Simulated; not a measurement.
# Single-point calculation of K2NaPdF6

- system: K2NaPdF6 (I4/mmm, 10 atoms in the cell)
- method: DFT r2SCAN, scalar-relativistic, plane waves, PAW, spin-polarised

The structure derives from a Materials Project entry. Figures and captions count atoms from 1; the log counts them from 0 in places.

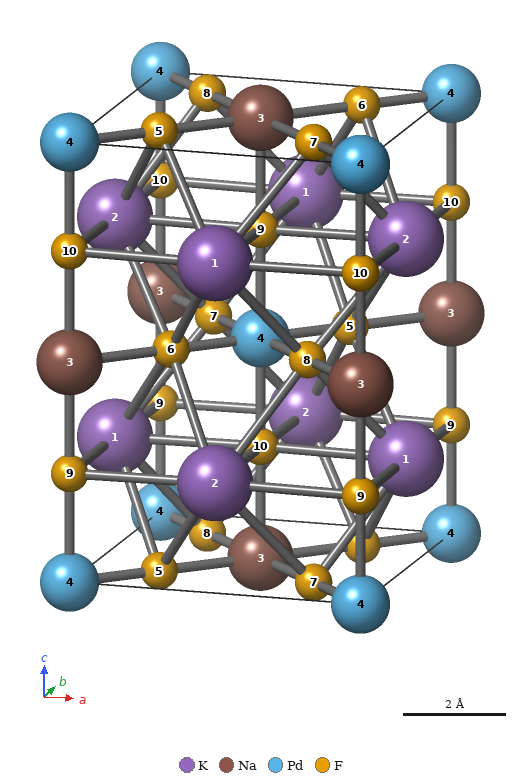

*The structure as given in the input (ball-and-stick view of the cell 2 times as large as that of the calculation, set on its symmetry axes, seen slightly off an axis; atoms are numbered from 1 in the order of the input). An atom can appear more than once, as a periodic image.*

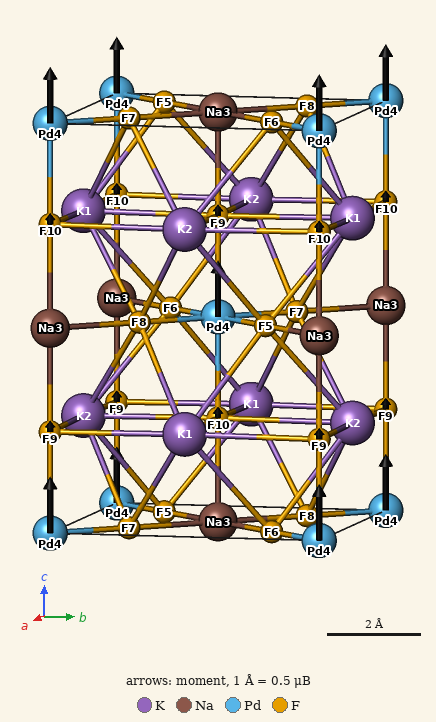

*Magnetic moments of the sites as black arrows (ball-and-stick view of the cell 2 times as large as that of the calculation, set on its symmetry axes, seen slightly off an axis; atoms are numbered from 1 in the order of the input); small moments hardly show. The run is collinear, so the axis drawn is arbitrary.*

Site moments: Pd4 (0.62 μB); F9, F10 (0.12 μB). They are counted near the atoms and needn't add up to the moment of the cell.

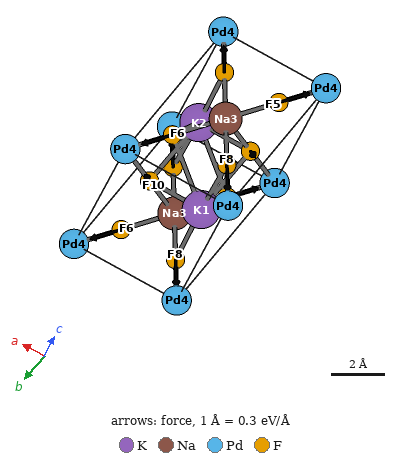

*Forces on the atoms as black arrows (ball-and-stick view of the cell of the calculation, seen at an oblique angle; atoms are numbered from 1 in the order of the input).*

The largest act on F5, F6, F7, F8 (0.41 eV/Å); F9, F10 (0.15 eV/Å). The geometry is not a stationary point of this energy.

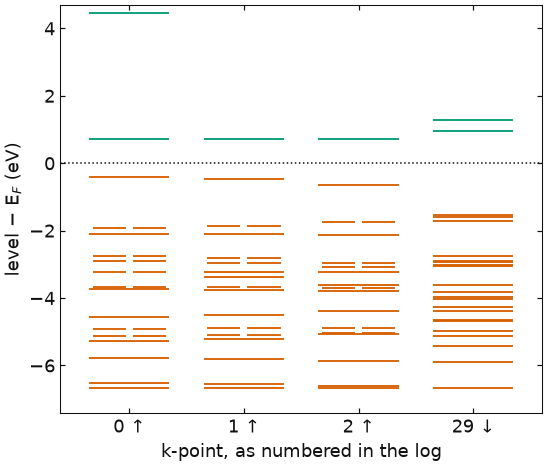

*Kohn–Sham levels near the Fermi level (dotted) at the few k-points that the log prints; levels within 0.02 eV of each other stand side by side.*

Among these points the highest filled and lowest empty levels are 1.12 eV apart; the gap on the full mesh, 0.84 eV, has an edge at a point that isn't printed.

The input and output of the run follow.

### Input
```yaml
crystal:
  lattice:
    - [5.99172, 0.0, 0.0]
    - [0.0, 5.99172, 0.0]
    - [-2.99586, -2.99586, 4.457574]
  atoms:
    - { symbol: K, position: [0.25, 0.75, 0.5] }
    - { symbol: K, position: [0.75, 0.25, 0.5] }
    - { symbol: Na, position: [0.5, 0.5, 0.0] }
    - { symbol: Pd, position: [0.0, 0.0, 0.0], spin: 0.62 }
    - { symbol: F, position: [0.2347045, 0.2347045, 0.0], spin: 0.01 }
    - { symbol: F, position: [0.7652955, 0.7652955, 0.0], spin: 0.01 }
    - { symbol: F, position: [0.7652955, 0.2347045, 0.0], spin: 0.01 }
    - { symbol: F, position: [0.2347045, 0.7652955, 0.0], spin: 0.01 }
    - { symbol: F, position: [0.246879, 0.246879, 0.493758], spin: 0.12 }
    - { symbol: F, position: [0.753121, 0.753121, 0.506242], spin: 0.12 }
magnetization:
  spin_polarized: true
basis:
  ecutwfc: 500
  fft_grid_basis: typed
kpoints:
  mp_grid: { grid: [6, 6, 6] }
hamiltonian:
  xc: r2scan
  pseudopotentials: { kind: paw }
scf:
  occupations: { method: gaussian, width: 0.05 }
  n_extra_bands: 12
output:
  forces: true
  stress: false
  eigenvalues: true
  bader: false
  write_density: false
  volumetric_format: npy
  populations: true
  band_densities:
    - { e_range: [-1.02, -0.41] }
    - { e_range: [0.41, 1.02] }
    - { e_range: [0.39, 1.33] }
    - { e_range: [-0.82, -0.39] }
    - { e_range: [-2.17, -1.49] }
    - { e_range: [-6.96, -2.62] }
  dos:
    e_range: [-30, 8]
    de: 0.02
    method: { smearing: { sigma: 0.03, scheme: gaussian } }
    projected: { site_lists: { F: [F], K: [K], Na: [Na], Pd: [Pd] } }
checkpoint:
  read: start.run
  write: ck
  compress: false
  write_wavefunctions: false
  write_every: 100000
```

Command:
```bash
dft run input.yaml --threads 2 --pin off --max-ram 4096MiB --backend cpu --events-out ev --progress --plain --runs-dir out
```

### The program's output
```
Warning: checkpoint.read: spin seed differs: saved c546335462f5…, current 609d2d152690…; the loaded state replaces the seed-built initial guess (but the starting_ns of a DFT+U solve that opens without the state's occupation matrices), so the run may converge into the producing seed's basin, or, where the symmetry group that follows from this deck's starting moments and starting_ns does not hold the saved magnetisation, lose that magnetisation at its first build. Where atoms have moved since the state was saved, this difference can also decide whether moments are moved with them. A self-consistent run of this deck without the state starts from its starting moments and, under a DFT+U term, its starting_ns
scf.n_extra_bands = 12 over 44 filled bands (N_el = 87.0): the run solves 56 bands
Engine: dft, aarch64-unknown-linux-gnu
Pseudopotentials: kind: paw
Pseudopotential: K, paw, valence charge 9, recommended cutoff 500 eV (meta_gga), K.paw
Pseudopotential: Na, paw, valence charge 9, recommended cutoff 500 eV (meta_gga), Na.paw
Pseudopotential: Pd, paw, valence charge 18, recommended cutoff 500 eV (meta_gga), Pd.paw
Pseudopotential: F, paw, valence charge 7, recommended cutoff 500 eV (meta_gga), F.paw
Functional definition: r2SCAN
  parameter k0 = 0.174
  parameter k1 = 0.065
  parameter a1 = 4.9479
  exchange = r2scan_x(k0 = k0, k1 = k1, a1 = a1)
  correlation = r2scan_c
Crystal: 10 atoms, lattice volume = 160.030 Å³
Basis set: ecut = 500 eV, 4057 PW (Γ), exchange–correlation on 180×180×180 points (64 copies of the dense FFT grid, shifted against one another)
Bands: 56, of which v1, the nominal top of the filled ones, is band 44 counted from 1 (43 counted from 0)
Symmetry: 16 space group operations
Space group: I4/mmm (ITA 139), of the structure as read, at distance tolerance 5.4e-5 Å
Magnetic group: BNS 139.531 (UNI 1191), of the structure as read, at distance tolerance 5.4e-5 Å
k-points: 30 of 216
Non-local potential: K, projectors of the file, l = 0: 3, l = 1: 2, l = 2: 2
Non-local potential: Na, projectors of the file, l = 0: 3, l = 1: 2, l = 2: 1
Non-local potential: Pd, projectors of the file, l = 0: 2, l = 1: 2, l = 2: 2, l = 3: 1
Non-local potential: F, projectors of the file, l = 0: 2, l = 1: 2, l = 2: 1
PAW form: soft (Blöchl's): semilocal exchange-correlation on the pseudo side does not see the compensation charge
PAW frozen core: K, regenerated for the run's functional (the file was generated under x = pbe(κ = 0.804, μ = 0.2195149727645171), c = pbe(β = 0.06672455060314922))
PAW frozen core: Na, regenerated for the run's functional (the file was generated under x = pbe(κ = 0.804, μ = 0.2195149727645171), c = pbe(β = 0.06672455060314922))
PAW frozen core: Pd, regenerated for the run's functional (the file was generated under x = pbe(κ = 0.804, μ = 0.2195149727645171), c = pbe(β = 0.06672455060314922))
PAW frozen core: F, regenerated for the run's functional (the file was generated under x = pbe(κ = 0.804, μ = 0.2195149727645171), c = pbe(β = 0.06672455060314922))
PAW one-centre angular grid: K, 302 points (default); XC on 160 Gauss nodes
PAW one-centre angular grid: Na, 302 points (default); XC on 339 of its mesh's 2595 points in the sphere
PAW one-centre angular grid: Pd, 590 points (default); XC on 160 Gauss nodes
PAW one-centre angular grid: F, 302 points (default); XC on 160 Gauss nodes
Initial density: read from a saved state, or passed on in memory by an earlier SCF of this step, an earlier step, the calling program or the single point that the run made first
Stability of the state it starts from, as read at its close in the collinear treatment: not read, because the mixer in use, unlike msr1, does not test its closes by its own steps (another_mixer); its run was given moments
Starting moments: Σ|m| = 0.9 μB on 7 of 10 sites; this step starts from the density that it was given
Initial wavefunctions: pseudopotential atomic-orbital guess
Functional: x = r2scan, c = r2scan; τ floored in thin density (d = 2e-4 eV/Å³)
iter 1 solved again at ethr=1.24e-7 eV; its pass at ethr=3.10e-3 eV (dr2=1.08e-4 eV) is discarded
SCF iter   1: F=—  HF=-16425.125237 eV  |F-HF|=—  |Δ(HF+E_count)|=         —  Δρ=3.98e-6 (↑3.85e-6 ↓3.98e-6)  dr2=4.04e-8  dr2_τ=1.84e-9  dr2_m=1.05e-10  M=1.000 μB ∫|m|=1.075 μB  β_m=1.20  ethr=1.24e-7  ⟨swp⟩=4.1  Hψ=24028  notcnv=0  defer=2
eigensolver tolerance schedule: the retry pair's looser diagonalisation over-reported the residual by 2663.27 of it (diagonalisation noise at 0.12 of the residual, at the tolerance the schedule requests for it); recorded, not acted on — ethr = c·dr2/N_el stays at c = 1.0e-1
preconditioner: auto → Resta (q_TF=auto, 2.465 Å⁻¹)  ε∞=3.0  [insulator: Δε(μ)=0.844 eV  Ē_g=17.921 eV  σ=0.050 eV  W_gap=1.00  n_scr=50 (ndim 8)  ℏωp=25.1 eV  f_vac=0.144  D(μ)=0.00/eV (n_scr^D=0)  ε∞_Penn≈3.0]
spin=Collinear: Resta preconditioning applied to the charge; magnetization (m = ρ↑ − ρ↓) channel mixes plain (no charge-response kernel on spin).
SCF iter   2: F=—  HF=-16425.125178 eV  |F-HF|=—  |Δ(HF+E_count)|=   5.95e-5  Δρ=2.80e-6 (↑2.80e-6 ↓2.77e-6)  dr2=2.25e-8  dr2_τ=9.84e-10  dr2_m=2.14e-11  M=1.000 μB ∫|m|=1.075 μB  β_m=1.20  ethr=4.65e-11  ⟨swp⟩=8.1  Hψ=13180  notcnv=0  κ⁻¹=1.0e0(r=1)
SCF iter   3: F=-16425.125178 eV  HF=-16425.125178 eV  |F-HF|=1.80e-9  |Δ(HF+E_count)|=   3.51e-8  Δρ=6.99e-7 (↑6.64e-7 ↓6.99e-7)  dr2=2.97e-9  dr2_τ=6.80e-11  dr2_m=4.64e-11  M=1.000 μB ∫|m|=1.075 μB  ethr=2.58e-11  ⟨swp⟩=2.0  Hψ=9513  notcnv=0
SCF 1 converged in 3 iterations: F = -16425.125178 eV  dr2 = 2.97e-9
  greatest PAW one-centre occupation: 1.003 electrons in one spin orbital (limit 2), on the Pd atom at site 3 (counted from 0), in its partial waves of l = 0
this state was not tested for a lower state beside it, because the mixer in use, unlike msr1, does not test its closes by its own steps (another_mixer; see scf.mixing.algorithm and scf.lower_state_search)
SCF converged after 3 iterations
Magnetization: 1.0000 μB (44.0000 up, 43.0000 down)
Absolute magnetization: 1.0740 μB (∫|ρ↑−ρ↓|, with the PAW one-centre terms)
Spin contamination: 0.0035 ħ² per cell (⟨S²⟩ above its minimum at these occupations)
Per-site moments (μB) at R_I (Å): [(-0.00043644432987653806, 1.2358455476093864), (-0.0004364443298766559, 1.2358455476093864), (0.0030424754754377887, 0.9273001803482416), (0.6163689063333707, 0.8203739798773209), (0.01096887300246138, 0.8203739798773212), (0.010968873002461308, 0.8203739798773209), (0.010968873002461419, 0.820373979877321), (0.010968873002461375, 0.820373979877321), (0.12453674975071348, 0.9078971645254501), (0.12453674975071358, 0.9078971645254502)]
Free energy (F): -16425.125178 eV
Harris-Foulkes:  -16425.125178 eV  (|F-HF|=1.80e-9)
Internal energy: -16425.125178 eV  (E = F + TS)
E sigma→0 (E₀):  -16425.125178 eV
Fermi energy:    3.847882 eV
--- Per-component energies (eV) ---
  E_band       = -1111.005913
  E_kinetic    = 2379.163429
  E_local      = -9450.921225  (includes V_loc(G=0)·N_el)
  E_nonlocal   = 796.232144
  E_hartree    = 3641.327727
  E_xc         = -938.573016
  E_vxc        = -1355.343080  (∫ρ·V_xc dr)
  E_paw        = -6829.057693  (= ΣΔE_a)
  E_vpaw       = -859.070974  (= ΣTr[D̂ρ^β])
  E_aug_tail   = 0.006399  (compensation charges beyond the density's cutoff)
  E_vtau       = 96.270080  (kinetic-family band-sum trace: ∫τ·v_τ [+ j·A + Jᵃ·Aᵃ] dr)
  E_ewald      = -6022.243869
  E_core_change = -1.059073  (= ΣΔE_core)
  E_smearing   = -0.000000  (= −TS)
  E_closure    = 0.000000  (closes the sum)
  Σ components = -16425.125178   (vs F -16425.125178, Δ=0.00e0)
--- Forces (eV/Å), atoms counted from 1 ---
  atom   1  K      0.00000000     0.00000000    -0.00000000
  atom   2  K      0.00000000     0.00000000    -0.00000000
  atom   3  Na     0.00000000     0.00000000     0.00000000
  atom   4  Pd     0.00000000     0.00000000     0.00000000
  atom   5  F     -0.28848936    -0.28848936     0.00000000
  atom   6  F      0.28848936     0.28848936     0.00000000
  atom   7  F      0.28848936    -0.28848936     0.00000000
  atom   8  F     -0.28848936     0.28848936     0.00000000
  atom   9  F      0.00000000     0.00000000    -0.14789496
  atom  10  F      0.00000000     0.00000000     0.14789496
  max |Σ_I F_I| component: 1.11e-16 eV/Å
--- Band table (eV; the first three rows and the last of 60) ---
  k-point 0 ↑: bands = ["-84.5837", "-49.4788", "-49.4788", "-49.2790", "-47.8060", "-25.9525", "-25.9347", "-20.2769", "-20.0601", "-20.0601", "-20.0349", "-19.1492", "-19.0385", "-18.1719", "-18.1719", "-18.0554", "-8.7335", "-8.7229", "-8.7229", "-8.6816", "-8.6267", "-8.6267", "-2.8310", "-2.6688", "-1.9398", "-1.4413", "-1.2775", "-1.2775", "-1.0662", "-1.0662", "-0.7182", "0.1088", "0.1760", "0.1760", "0.6200", "0.6204", "0.9542", "0.9542", "1.0966", "1.0966", "1.7518", "1.9097", "1.9097", "3.4281", "4.5521", "8.3111", "11.6012", "11.7098", "11.9499", "11.9499", "12.0812", "13.8371", "13.8371", "14.0798", "14.2279", "15.0195"]
  k-point 1 ↑: bands = ["-84.5837", "-49.4788", "-49.4788", "-49.2790", "-47.8060", "-25.9511", "-25.9354", "-20.2771", "-20.0611", "-20.0611", "-20.0345", "-19.1771", "-19.0085", "-18.1719", "-18.1719", "-18.0612", "-8.7154", "-8.7154", "-8.7111", "-8.6823", "-8.6236", "-8.6236", "-2.8313", "-2.6962", "-1.9717", "-1.3658", "-1.2506", "-1.2506", "-1.0565", "-1.0565", "-0.6668", "0.0855", "0.1687", "0.1687", "0.4613", "0.6187", "0.8760", "0.8760", "1.0327", "1.0327", "1.7394", "1.9786", "1.9786", "3.3713", "4.5528", "8.6650", "11.7468", "11.8229", "12.1188", "12.1635", "12.1635", "13.3853", "13.8368", "13.8368", "14.1850", "14.8261"]
  k-point 2 ↑: bands = ["-84.5837", "-49.4788", "-49.4788", "-49.2790", "-47.8060", "-25.9483", "-25.9368", "-20.2772", "-20.0630", "-20.0630", "-20.0336", "-19.1793", "-19.0137", "-18.1717", "-18.1717", "-18.0608", "-8.7002", "-8.7002", "-8.6836", "-8.6656", "-8.6175", "-8.6175", "-2.8321", "-2.7584", "-2.0366", "-1.2309", "-1.1900", "-1.1900", "-1.0401", "-1.0401", "-0.5489", "0.0397", "0.1548", "0.1548", "0.2181", "0.6155", "0.7594", "0.7594", "0.8854", "0.8854", "1.7150", "2.0924", "2.0924", "3.1893", "4.5543", "9.6036", "11.7086", "12.0557", "12.2353", "12.6811", "12.7323", "12.7323", "13.8361", "13.8361", "14.2188", "14.3838"]
  k-point 29 ↓: bands = ["-83.6871", "-48.8423", "-48.8423", "-47.8285", "-47.8028", "-25.9435", "-25.9414", "-20.1822", "-20.0628", "-20.0368", "-20.0348", "-18.9367", "-18.7252", "-18.1668", "-18.1667", "-18.0077", "-8.6941", "-8.6758", "-8.6732", "-8.6632", "-8.6051", "-8.5980", "-2.8177", "-2.0461", "-1.5847", "-1.2774", "-1.1241", "-0.8427", "-0.8059", "-0.5516", "-0.4323", "-0.1742", "-0.1124", "0.0383", "0.2170", "0.7832", "0.8159", "0.9128", "0.9345", "1.0949", "2.1302", "2.2611", "2.2992", "4.7916", "5.1188", "11.1337", "11.3391", "11.8360", "12.0392", "12.6323", "12.9637", "13.3011", "13.5517", "13.9275", "14.1498", "14.1846"]
--- Löwdin populations: 10 sites ---
  site symbol       q [e]    m [muB]
     0      K      8.1762    -0.0008
     1      K      8.1762    -0.0008
     2     Na      8.1922     0.0020
     3     Pd     16.0937     0.6628
     4      F      7.6315     0.0163
     5      F      7.6315     0.0163
     6      F      7.6315     0.0163
     7      F      7.6315     0.0163
     8      F      7.7182     0.1294
     9      F      7.7182     0.1294
  spilling = 0.004589 (of n_electrons = 87.000000)
--- Band densities, each state counted as filled ---
  window                                       electrons  max residual (eV)  cut levels
  e_range: [-1.02, -0.41]            1.000000 + 0.000000             1.5e-6           0
  e_range: [0.41, 1.02]              1.000000 + 0.180556             6.9e-5           0
  e_range: [0.39, 1.33]              1.000000 + 2.000000             1.6e-4           0
  e_range: [-0.82, -0.39]            1.000000 + 0.000000             1.5e-6           0
  e_range: [-2.17, -1.49]            3.000000 + 3.000000             4.7e-6           0
  e_range: [-6.96, -2.62]          18.000000 + 18.000000             4.6e-6           0
```

### Results in brief

```csv
quantity,value
outcome,converged
space group (tolerance 0.01 Å),I4/mmm (139)
electrons treated,87
free energy,−16425.1252 eV
Fermi energy,3.848 eV
gap on the k-point mesh,0.84 eV
net moment of the cell,1.00 μB
integrated absolute moment,1.07 μB
largest force (length of the vector),0.408 eV/Å
hardware,"2 threads of Arm Neoverse N1, 98 GiB of memory available, shared host"
wall time,53 s (CPU time 1.7 min)
peak memory,1.1 GiB
```

### Notes

The program warns: the state was not tested for a lower one.
